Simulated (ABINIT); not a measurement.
**Oneshot calculation, with input and output: ZrPbO3 (part 1 of 2)**

System: ZrPbO3 (Pm-3m, 5 atoms in the cell).
Method: Kohn-Sham DFT of a periodic cell, PBEsol, PseudoDojo NC SR PBEsol v0.4 stringent, no spin polarisation (ABINIT 10.8.3).

The structure derives from a Materials Project entry.

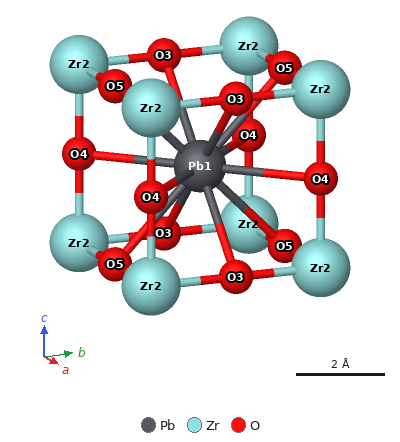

**Figure 1.** The input geometry (ball-and-stick view of the cell of the calculation, seen slightly off an axis; atoms are numbered from 1 in the order of the input).

The input:
```
# Datasets
ndtset 3

# Pseudopotentials
pp_dirpath "./"
pseudos "Pb.upf, Zr.upf, O.upf"

# Structure
acell 3*1.0
rprim
     7.9537306469     0.0000000000     0.0000000000
     0.0000000000     7.9537306469     0.0000000000
     0.0000000000     0.0000000000     7.9537306469
ntypat 3
znucl 82 40 8
natom 5
typat 1 2 3 3 3
xred
            1/2            1/2            1/2
            0.0            0.0            0.0
            0.0            1/2            0.0
            0.0            0.0            1/2
            1/2            0.0            0.0

# Plane-wave basis
ecut 42.0

# k points
kptopt 1
ngkpt 4 4 4
nshiftk 1
shiftk 0.0 0.0 0.0
istwfk *1

# Exchange and correlation
ixc -116133

# Bands and occupations
occopt 1

# SCF cycle
nstep 80
diemac 6.0

# Output
iomode 3
prteig 0
prtebands 0

# Dataset 1: ground state
nband1 26
tolvrs1 1.0e-12
prtden1 1
prtwf1 0

# Dataset 2: empty bands at fixed density
iscf2 -2
getden2 1
nband2 38
nbdbuf2 4
tolwfr2 1.0e-12
nstep2 120
prtden2 0

# Dataset 3: self-energy
optdriver3 4
getwfk3 2
nband3 34
ecutsigx3 42.0
ecutwfn3 42.0
symsigma3 1
gwcalctyp3 5
ixc_sigma3 40
getden3 1
fftgw3 01
gw_qprange3 0
```

Run on 1 thread of Arm Neoverse V2, 128 GiB of memory available, shared host.

Launched with:
```bash
abinit run.abi > log 2>&1
```

The program's output:
```
.Version 10.8.3 of ABINIT
 DATASET    1 : space group Pm -3 m (#221); Bravais cP (primitive cubic)
================================================================================
 Values of the parameters that define the memory need for DATASET  1.
     intxc =       0    ionmov =       0      iscf =       7    lmnmax =       6
     lnmax =       6     mgfft =      48  mpssoang =       3    mqgrid =    3001
     natom =       5  nloc_mem =       1    nspden =       1   nspinor =       1
    nsppol =       1      nsym =      48    n1xccc =    2501    ntypat =       3
    occopt =       1   xclevel =       2
       mpw =        6619          nfft =      110592          nkpt =          10
================================================================================
================================================================================

 DATASET    2 : space group Pm -3 m (#221); Bravais cP (primitive cubic)
================================================================================
 Values of the parameters that define the memory need for DATASET  2.
     intxc =       0    ionmov =       0      iscf =      -2    lmnmax =       6
     lnmax =       6     mgfft =      48  mpssoang =       3    mqgrid =    3001
     natom =       5  nloc_mem =       1    nspden =       1   nspinor =       1
    nsppol =       1      nsym =      48    n1xccc =    2501    ntypat =       3
    occopt =       1   xclevel =       2
       mpw =        6619          nfft =      110592          nkpt =          10
================================================================================
================================================================================

 DATASET    3 : space group Pm -3 m (#221); Bravais cP (primitive cubic)
================================================================================
 Values of the parameters that define the memory need for DATASET  3.
     intxc =       0    ionmov =       0      iscf =       7    lmnmax =       6
     lnmax =       6     mgfft =      48  mpssoang =       3    mqgrid =    3001
     natom =       5  nloc_mem =       1    nspden =       1   nspinor =       1
    nsppol =       1      nsym =      48    n1xccc =    2501    ntypat =       3
    occopt =       1   xclevel =       0
       mpw =        6619          nfft =      110592          nkpt =          10
================================================================================
================================================================================

--------------------------------------------------------------------------------
------------- Echo of variables that govern the present computation ------------
--------------------------------------------------------------------------------
 -outvars: echo values of preprocessed input variables --------
            acell      1.0000000000E+00  1.0000000000E+00  1.0000000000E+00 Bohr
              amu      2.07200000E+02  9.12240000E+01  1.59994000E+01
           diemac      6.00000000E+00
             ecut      4.20000000E+01 Hartree
         ecutsigx1     0.00000000E+00 Hartree
         ecutsigx2     0.00000000E+00 Hartree
         ecutsigx3     4.20000000E+01 Hartree
          ecutwfn1     0.00000000E+00 Hartree
          ecutwfn2     0.00000000E+00 Hartree
          ecutwfn3     4.20000000E+01 Hartree
            fftgw1         21
            fftgw2         21
            fftgw3          1
           getden1          0
           getden2          1
           getden3          1
           getwfk1          0
           getwfk2          0
           getwfk3          2
        gwcalctyp1          0
        gwcalctyp2          0
        gwcalctyp3          5
             iscf1          7
             iscf2         -2
             iscf3          7
              ixc     -116133
        ixc_sigma1          1
        ixc_sigma2          1
        ixc_sigma3         40
           jdtset        1    2    3
                       outvar_i_n : Printing only first  50 k-points.
         kptrlatt        4    0    0      0    4    0      0    0    4
          kptrlen      3.18149226E+01
            natom           5
            nband1         26
            nband2         38
            nband3         34
          nbandhf          26
           nbdbuf1          0
           nbdbuf2          4
           nbdbuf3          0
           ndtset           3
            ngfft          48      48      48
             nkpt          10
           nkpthf          64
          npwsigx1          0
          npwsigx2          0
          npwsigx3       6619
            nstep1         80
            nstep2        120
            nstep3         80
             nsym          48
           ntypat           3
        optdriver1          0
        optdriver2          0
        optdriver3          4
           prtden1          1
           prtden2          0
           prtden3          1
        prtebands           0
           prteig           0
            prtwf1          0
            prtwf2          1
            prtwf3          1
            rprim      7.9537306469E+00  0.0000000000E+00  0.0000000000E+00
                       0.0000000000E+00  7.9537306469E+00  0.0000000000E+00
                       0.0000000000E+00  0.0000000000E+00  7.9537306469E+00
          spgroup         221
           tolvrs1     1.00000000E-12
           tolvrs2     0.00000000E+00
           tolvrs3     0.00000000E+00
           tolwfr1     0.00000000E+00
           tolwfr2     1.00000000E-12
           tolwfr3     0.00000000E+00
            typat      1  2  3  3  3
          usefock1          0
          usefock2          0
          usefock3          1
           xangst      2.1044664986E+00  2.1044664986E+00  2.1044664986E+00
                       0.0000000000E+00  0.0000000000E+00  0.0000000000E+00
                       0.0000000000E+00  2.1044664986E+00  0.0000000000E+00
                       0.0000000000E+00  0.0000000000E+00  2.1044664986E+00
                       2.1044664986E+00  0.0000000000E+00  0.0000000000E+00
            xcart      3.9768653235E+00  3.9768653235E+00  3.9768653235E+00
                       0.0000000000E+00  0.0000000000E+00  0.0000000000E+00
                       0.0000000000E+00  3.9768653235E+00  0.0000000000E+00
                       0.0000000000E+00  0.0000000000E+00  3.9768653235E+00
                       3.9768653235E+00  0.0000000000E+00  0.0000000000E+00
             xred      5.0000000000E-01  5.0000000000E-01  5.0000000000E-01
                       0.0000000000E+00  0.0000000000E+00  0.0000000000E+00
                       0.0000000000E+00  5.0000000000E-01  0.0000000000E+00
                       0.0000000000E+00  0.0000000000E+00  5.0000000000E-01
                       5.0000000000E-01  0.0000000000E+00  0.0000000000E+00
            znucl       82.00000   40.00000    8.00000

================================================================================

 chkinp: Checking input parameters for consistency, jdtset=   1.

 chkinp: Checking input parameters for consistency, jdtset=   2.

 chkinp: Checking input parameters for consistency, jdtset=   3.

================================================================================
== DATASET  1 ==================================================================

--- !DatasetInfo
iteration_state: {dtset: 1, }
dimensions: {natom: 5, nkpt: 10, mband: 26, nsppol: 1, nspinor: 1, nspden: 1, mpw: 6619, }
cutoff_energies: {ecut:  42.0, pawecutdg:  -1.0, }
electrons: {nelect:   5.20000000E+01, charge:   0.00000000E+00, occopt:   1.00000000E+00, tsmear:   1.00000000E-02, }
meta: {optdriver: 0, ionmov: 0, optcell: 0, iscf: 7, paral_kgb: 0, }
...

 Real(R)+Recip(G) space primitive vectors, cartesian coordinates (Bohr,Bohr^-1):
 R(1)=  7.9537306  0.0000000  0.0000000  G(1)=  0.1257272  0.0000000  0.0000000
 R(2)=  0.0000000  7.9537306  0.0000000  G(2)=  0.0000000  0.1257272  0.0000000
 R(3)=  0.0000000  0.0000000  7.9537306  G(3)=  0.0000000  0.0000000  0.1257272
 Unit cell volume ucvol=  5.0316757E+02 bohr^3
 Angles (23,13,12)=  9.00000000E+01  9.00000000E+01  9.00000000E+01 degrees

 getcut: wavevector=  0.0000  0.0000  0.0000  ngfft=  48  48  48
         ecut(hartree)=     42.000   => boxcut(ratio)=   2.06862

--- Pseudopotential description ------------------------------------------------
- pspini: atom type   1  psp file is ./Pb.upf
  82.00000  22.00000  180301                  znucl, zion, pspdat
12 -116133 2 -1 1678                          pspcod,pspxc,lmax,lloc,mmax
     nproj     2     2     2

- pspini: atom type   2  psp file is ./Zr.upf
  40.00000  12.00000  180301                  znucl, zion, pspdat
12 -116133 2 -1 1604                          pspcod,pspxc,lmax,lloc,mmax
     nproj     2     2     2

- pspini: atom type   3  psp file is ./O.upf
   8.00000   6.00000  180301                  znucl, zion, pspdat
12 -116133 2 -1 936                           pspcod,pspxc,lmax,lloc,mmax
     nproj     2     2     1

   3.36643017E+03                                ecore*ucvol(ha*bohr**3)
--------------------------------------------------------------------------------

================================================================================

--- !BeginCycle
iteration_state: {dtset: 1, }
solver: {iscf: 7, nstep: 80, nline: 4, wfoptalg: 0, }
tolerances: {tolvrs: 1.00E-12, }
...

     iter   Etot(hartree)      deltaE(h)  residm     vres2
 ETOT  1  -309.02451533125    -3.090E+02 1.999E-01 7.035E+02
 ETOT  2  -309.80639255435    -7.819E-01 2.287E-02 2.769E+02
 ETOT  3  -309.84675529430    -4.036E-02 2.478E-03 1.966E+02
 ETOT  4  -309.84289204660     3.863E-03 2.449E-03 2.473E+02
 ETOT  5  -309.89152274728    -4.863E-02 3.833E-04 6.240E-01
 ETOT  6  -309.89169878996    -1.760E-04 1.126E-05 1.347E-01
 ETOT  7  -309.89169816716     6.228E-07 1.645E-06 1.302E-01
 ETOT  8  -309.89172822840    -3.006E-05 5.397E-07 3.064E-03
 ETOT  9  -309.89172896554    -7.371E-07 3.412E-08 9.276E-05
 ETOT 10  -309.89172897671    -1.117E-08 4.392E-09 1.129E-05
 ETOT 11  -309.89172897890    -2.190E-09 6.344E-10 1.829E-07
 ETOT 12  -309.89172897903    -1.330E-10 9.491E-11 3.168E-08
 ETOT 13  -309.89172897901     1.921E-11 1.674E-11 2.451E-09
 ETOT 14  -309.89172897904    -2.876E-11 2.248E-12 2.090E-10
 ETOT 15  -309.89172897904     7.958E-13 3.981E-13 1.062E-11
 ETOT 16  -309.89172897903     1.415E-11 6.159E-14 4.308E-13

 At SCF step   16       vres2   =  4.31E-13 < tolvrs=  1.00E-12 =>converged.

 Cartesian components of stress tensor (hartree/bohr^3)
  sigma(1 1)=  2.59219516E-04  sigma(3 2)=  0.00000000E+00
  sigma(2 2)=  2.59219516E-04  sigma(3 1)=  0.00000000E+00
  sigma(3 3)=  2.59219516E-04  sigma(2 1)=  0.00000000E+00

--- !ResultsGS
iteration_state: {dtset: 1, }
comment   : Summary of ground state results
lattice_vectors:
- [  7.9537306,   0.0000000,   0.0000000, ]
- [  0.0000000,   7.9537306,   0.0000000, ]
- [  0.0000000,   0.0000000,   7.9537306, ]
lattice_lengths: [   7.95373,    7.95373,    7.95373, ]
lattice_angles: [ 90.000,  90.000,  90.000, ] # degrees, (23, 13, 12)
lattice_volume:   5.0316757E+02
convergence: {deltae:  1.415E-11, res2:  4.308E-13, residm:  6.159E-14, diffor: null, }
etotal    :  -3.09891729E+02
entropy   :   0.00000000E+00
fermie    :   2.38904606E-01
cartesian_stress_tensor: # hartree/bohr^3
- [  2.59219516E-04,   0.00000000E+00,   0.00000000E+00, ]
- [  0.00000000E+00,   2.59219516E-04,   0.00000000E+00, ]
- [  0.00000000E+00,   0.00000000E+00,   2.59219516E-04, ]
pressure_GPa:  -7.6265E+00
xred      :
- [  5.0000E-01,   5.0000E-01,   5.0000E-01, Pb]
- [  0.0000E+00,   0.0000E+00,   0.0000E+00, Zr]
- [  0.0000E+00,   5.0000E-01,   0.0000E+00,  O]
- [  0.0000E+00,   0.0000E+00,   5.0000E-01,  O]
- [  5.0000E-01,   0.0000E+00,   0.0000E+00,  O]
cartesian_forces: # hartree/bohr
- [ -0.00000000E+00,  -0.00000000E+00,  -0.00000000E+00, ]
- [ -0.00000000E+00,  -0.00000000E+00,  -0.00000000E+00, ]
- [ -0.00000000E+00,  -0.00000000E+00,  -0.00000000E+00, ]
- [ -0.00000000E+00,  -0.00000000E+00,  -0.00000000E+00, ]
- [ -0.00000000E+00,  -0.00000000E+00,  -0.00000000E+00, ]
force_length_stats: {min:   0.00000000E+00, max:   0.00000000E+00, mean:   0.00000000E+00, }
...

 Integrated electronic density in atomic spheres:
 ------------------------------------------------
 Atom  Sphere_radius  Integrated_density
    1        2.00000         17.93892041
    2        2.00000          8.24078033
    3        2.00000          6.13023690
    4        2.00000          6.13023690
    5        2.00000          6.13023690
================================================================================

 ----iterations are completed or convergence reached----

 Mean square residual over all n,k,spin=   24.714E-17; max=  61.590E-15
 reduced coordinates (array xred) for    5 atoms
       0.500000000000      0.500000000000      0.500000000000
       0.000000000000      0.000000000000      0.000000000000
       0.000000000000      0.500000000000      0.000000000000
       0.000000000000      0.000000000000      0.500000000000
       0.500000000000      0.000000000000      0.000000000000
 rms dE/dt=  0.0000E+00; max dE/dt=  0.0000E+00; dE/dt below (all hartree)
    1       0.000000000000      0.000000000000      0.000000000000
    2       0.000000000000      0.000000000000      0.000000000000
    3       0.000000000000      0.000000000000      0.000000000000
    4       0.000000000000      0.000000000000      0.000000000000
    5       0.000000000000      0.000000000000      0.000000000000
```
